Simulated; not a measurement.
# Charge state −1 of H_i (bond centre, by C) in SiC (F-43m), part 2 of 2

How does the lattice of SiC (F-43m) respond to H_i (bond centre, by C) at charge −1, and which states lie at the filling edge? The model is a cell of 54 host atoms with 1 H put in.

Plane-wave PAW DFT, r2SCAN; relaxation and single points of a defect supercell at fixed charge in a uniform background.

So far. Step 2 (Relaxing the atoms, r2SCAN): Among the atoms that came to bonding distance: Si29–Si7 2.53 Å (from 3.08); Si29–Si19 2.53 Å (from 3.08); Si29–Si25 2.53 Å (from 3.08).

**3. Levels and charges at this geometry**

Level of this step: plane-wave PAW DFT, r2SCAN; single point of a charged defect supercell on the structure relaxed with r2SCAN.

This run also reports how far each state near the gap is spread.

Input file qm1.point/input.yaml:

```yaml
crystal:
  checkpoint: "../qm1.relax.run"
  host: checkpoint
total_charge: -1
basis:
  ecutwfc: 500
  xc_grid: 2
hamiltonian:
  xc: r2scan
kpoints:
  mp_grid: { grid: [2, 2, 2], shift: [0.5, 0.5, 0.5] }
scf:
  occupations: { method: fixed }
  max_iter: 60
output:
  forces: true
  eigenvalues: true
  charged_corrections:
    epsilon: 7.01
    static_epsilon: 10.34
    defect_position: [0.375, 0.375, 0.541667]
  eigenstates: { localisation: true }
  populations: true
  band_densities: [{ bands: [v1, v1] }, { bands: [c1, c1] }]
  write_density: true
  write_potential: true
  volumetric_format: npy
checkpoint:
  read: "../qm1.relax.run"
  write: "../qm1.point.run"
  compress: false
  write_wavefunctions: false
  write_every: 100000
```

Run with:

```sh
$ dft run input.yaml --threads 4 --pin off --max-ram 7536MiB --backend cpu --events-out ev --progress --plain --runs-dir out
```

Numbers of over 12 decimals in the logs are rounded to 6 here.

Log:

```text
[...]
crystal.checkpoint: the structure is that of <dir>, a `relax` run, at its step 9: its result, under r2scan at a charge of -1 e; 55 atoms read, 0 with a starting moment; crystal.structure_sha256 for this input is
[...]
Crystal: 55 atoms, lattice volume = 558.130 Å³
Basis set: ecut = 500 eV, 14163 PW (Γ), exchange–correlation on 144×144×144 points (8 copies of the dense FFT grid, shifted against one another)
Bands: 164, of which v1, the nominal top of the filled ones, is band 109 counted from 1 (108 counted from 0)
Symmetry: 1 space group operations
[...]
k-points: 4 of 8 (time reversal used)
[...]
SCF iter   1: F=—  HF=-24067.667006 eV  |F-HF|=—  |Δ(HF+E_count)|=         —  Δρ=6.41e-7  dr2=2.02e-9  dr2_τ=7.81e-11  ethr=2.93e-12  ⟨swp⟩=3.0  Hψ=1532  notcnv=0
[...]
SCF iter   2: F=-24067.667006 eV  HF=-24067.667006 eV  |F-HF|=5.57e-10  |Δ(HF+E_count)|=  8.95e-10  Δρ=4.07e-7  dr2=7.99e-10  dr2_τ=1.63e-11  ethr=1.00e-12  ⟨swp⟩=6.2  Hψ=2745  notcnv=0
SCF 1 converged in 2 iterations: F = -24067.667006 eV  dr2 = 7.99e-10
[...]
SCF converged after 2 iterations
Free energy (F): -24067.667006 eV
[...]
Internal energy: -24067.667006 eV  (E = F + TS)
E sigma→0 (E₀):  -24067.667006 eV
Fermi energy:    11.123108 eV
[...]
--- Forces (eV/Å), atoms counted from 1 ---
  atom   1  Si     0.00337304     0.00504586     0.00274823
  atom   2  C     -0.00437967    -0.00554981    -0.00521415
  [... 9 atoms left out ...]
  atom  12  C     -0.00389148     0.00570803    -0.00367880
  [... 11 atoms left out ...]
  atom  24  C      0.00547955    -0.00388579    -0.01225886
  [... 2 atoms left out ...]
  atom  27  Si    -0.00051832     0.00189156     0.00053715
  atom  28  C      0.00680080    -0.01192653    -0.00668282
  atom  29  Si     0.00272256     0.00401983     0.00092319
  atom  30  C      0.00787109    -0.00077063    -0.00592133
  [... 2 atoms left out ...]
  atom  33  Si     0.00059757     0.00204040     0.00043481
  [... 6 atoms left out ...]
  atom  40  C      0.00788362    -0.00668036    -0.00126097
  [... 4 atoms left out ...]
  atom  45  Si    -0.00153423     0.01385582     0.00122529
  [... 9 atoms left out ...]
  atom  55  H      0.00052376     0.00296428     0.00069253
  max |Σ_I F_I| component: 3.17e-3 eV/Å
--- Charged-cell corrections in eV (Makov–Payne, q = -1.000 e, ε = 7.010 of the electrons, 10.340 with the ions) ---
[...]
E_corr1          = +0.360301  (monopole, q²α_M/2εL)
  F Makov-Payne    = n/a  (the rows are of the electrons' constant alone; dft place-levels tells what screens the charge)
[...]
--- Band table (eV) ---
[...]
[... further k-points left out ...]
--- Löwdin populations: 55 sites ---
  site symbol       q [e]
     0     Si      2.9122
     1      C      5.0305
  [... 9 atoms left out ...]
    11      C      5.0378
  [... 11 atoms left out ...]
    23      C      5.0379
  [... 2 atoms left out ...]
    26     Si      2.8950
    27      C      4.9286
    28     Si      3.1597
    29      C      5.0392
  [... 2 atoms left out ...]
    32     Si      2.8951
  [... 6 atoms left out ...]
    39      C      5.0320
  [... 4 atoms left out ...]
    44     Si      2.8951
  [... 9 atoms left out ...]
    54      H      0.8687
  spilling = 0.011178 (of n_electrons = 218.000000)
--- Band densities, each state counted as filled ---
  window                                       electrons  max residual (eV)  cut levels
  bands: [v1, v1]                               2.000000             3.5e-9           0
  bands: [c1, c1]                               2.000000             1.3e-4           0
```

Elapsed: 25 s, on 4 threads of Arm Neoverse V1, shared host; peak memory 2.4 GiB; 99 s of CPU time.

States next to the filling edge at the first k-point, on the run's own zero (eigenstates.tsv). The participation number counts the atoms that a state is spread over, of 55; bands count from 0.

```tsv
spin	band	energy (eV)	occupation	participation	largest share on	share
both	103	8.571	2.00	41.5	C26	0.04
both	104	8.718	2.00	40.1	C44	0.05
both	105	8.726	2.00	39.5	C30	0.05
both	106	9.207	2.00	40.4	C52	0.04
both	107	9.226	2.00	40.2	C32	0.04
both	108	10.959	2.00	13.8	Si29	0.22
both	109	12.247	0.00	49.6	Si3	0.03
both	110	12.290	0.00	49.1	Si53	0.03
both	111	12.577	0.00	46.9	Si5	0.04
both	112	12.976	0.00	51.6	Si5	0.03
both	113	13.055	0.00	47.7	Si35	0.03
```

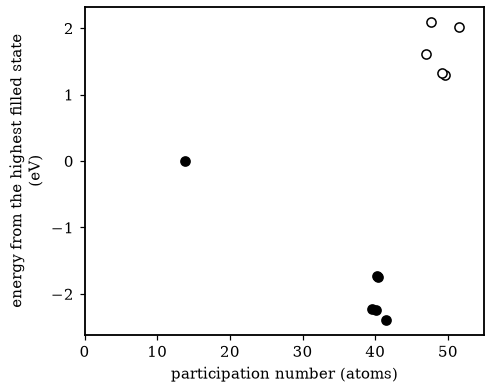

States next to the filling edge at the first k-point: energy against spread. Filled marks are occupied, open marks empty.

Under r2SCAN at the first k-point of a 2×2×2 shifted mesh, the highest filled state is spread over 14 of 55 atoms, and the lowest empty one, 1.29 eV above it, is spread over 50 of 55 atoms.

Valence electrons by atom (Löwdin), nearest atoms first, with the excess over far atoms of the same element, which can also hold differences between inequivalent host sites (the log counts sites from 0):

```tsv
atom	distance from the centre (Å)	electrons	excess
H55	0.11	0.869	-
C28	1.19	4.929	-0.107
Si29	1.65	3.160	0.244
Si45	2.42	2.895	-0.020
C24	2.42	5.038	0.002
C30	2.42	5.039	0.004
Si27	2.43	2.895	-0.020
Si33	2.43	2.895	-0.020
```

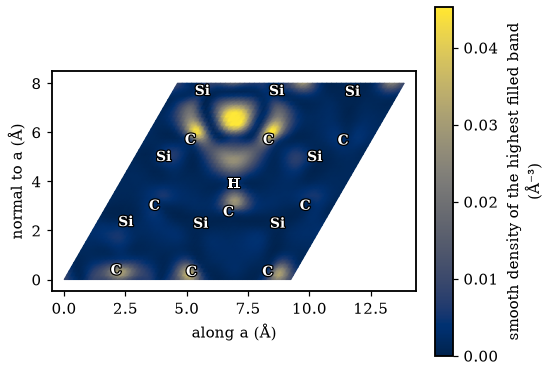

Smooth density of the highest filled band in the ac plane at fractional y = 0.375, through the centre, with atoms of Si and C and H within 0.45 Å of it.

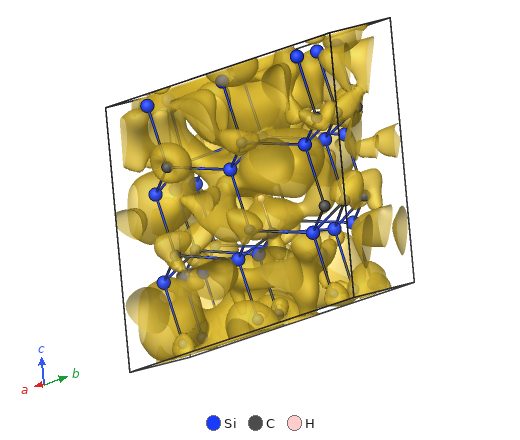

Surface of smooth density of the highest filled band = 0.0033 Å⁻³, which holds about 70 % of the integral of its size.

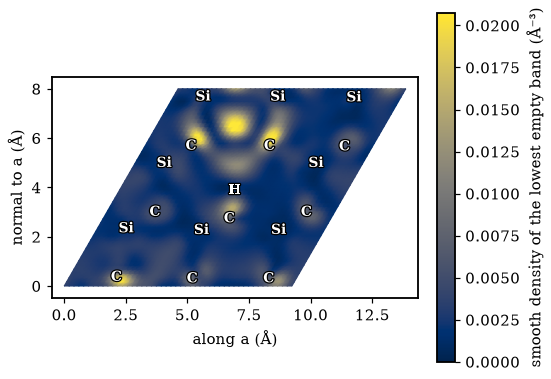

Smooth density of the lowest empty band in the ac plane at fractional y = 0.375, through the centre, with atoms of Si and C and H within 0.45 Å of it.

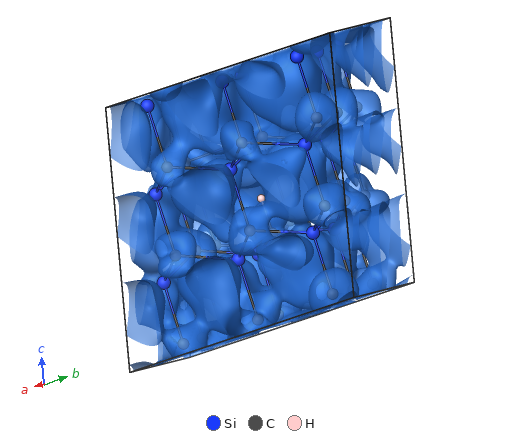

Surface of smooth density of the lowest empty band = 0.0035 Å⁻³, which holds about 70 % of the integral of its size.

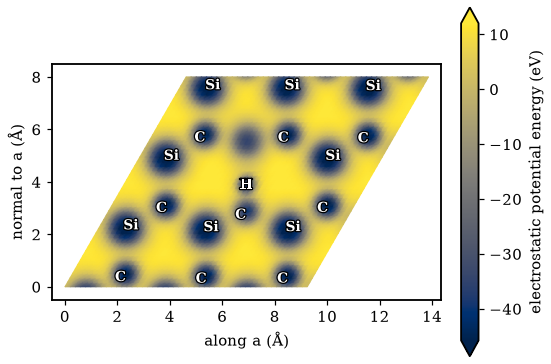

Electrostatic potential energy in the ac plane at fractional y = 0.375, through the centre, with atoms of Si and C and H within 0.45 Å of it. With pseudopotentials it is smooth inside the atoms' cores, unlike the true potential.

From the caveats of place-levels on the r2SCAN run of this state at a 2×2×2 shifted mesh, each cut to its opening words:

- charge −1: it parts from the run at its places by a charge that spreads by about 1.8 Å along one vector (1.3 Å or more is wide), by the spins about the atoms, where the [...]
- charge −1: a band-filling correction moves a carrier to the host's band edge, which changes its energy by -0.107 eV
- charge −1: its alignment with the host at atomic sites is doubtful: the mean over the far sites moves by +0.0516 eV from their farther parts to their nearer, more than [...]

**4. Results**

```yaml
charge: −1
total_moment: none, the run has no spin polarisation
energy_gained_in_the_first_finished_relaxation_of_this_state_as_set_up: 14.51 eV, from the start as set up
largest_displacement_from_the_places_given_at_the_start: 0.70 Å
neighbours_of_h55: C 1.08, Si 1.75, Si 2.35, Si 2.36, Si 2.36, C 2.50, C 2.50, C 2.51 Å
highest_filled_state_at_the_first_k_point: spread over 14 of 55 atoms
lowest_empty_state_at_the_first_k_point: 1.29 eV above it, spread over 50 of 55 atoms
```

What this shows: At charge −1 the cell relaxes by 14.51 eV from its start (a figure that depends in part on that start) in its first finished relaxation; after the last one (r2SCAN) atoms stand up to 0.70 Å from the places given at the start; at the first k-point the highest filled state is spread over 14 of 55 atoms and the lowest empty one lies 1.29 eV above it. place-levels (r2SCAN) holds charge −1 at 0 μB, and puts (0/−1) at 2.00 eV (with band filling) above the valence top, with a gap of 1.71 eV. The energy fell by 14.506 eV from the randomly displaced start; against the sites as typed, Si29 ends farthest off, by 0.70 Å, once the mean shift is taken out. Against a neutral run at the same places, place-levels reads the difference in charge as wide (1.81 Å where it is widest against the cell, wide from 1.31 Å); the carrier so read can be that of either run. Under r2SCAN at a 2×2×2 shifted mesh, the place-levels run that reads this state adds a band-filling term of -0.11 eV, which it does where it finds carriers beyond a band edge of the host. What this leaves open: r2SCAN makes the gap too small and tends to spread out bound carriers.

[Logs are printed without paths, hosts, clocks, repeated set-up lines and the standing remarks that a program may print on its own settings, such as how far it seeks lower states.]

[Hosts, paths, dates, database ids (printed as entryN), source tags and the programs' standing remarks are cut or masked in the printed files.]

[A defect's name tells the site on which it was built; relaxed atoms can leave that site.]

[For some hosts the program warned that the k-mesh of the response run may be too coarse for force constants and the static dielectric constant; such warnings are not shown here.]
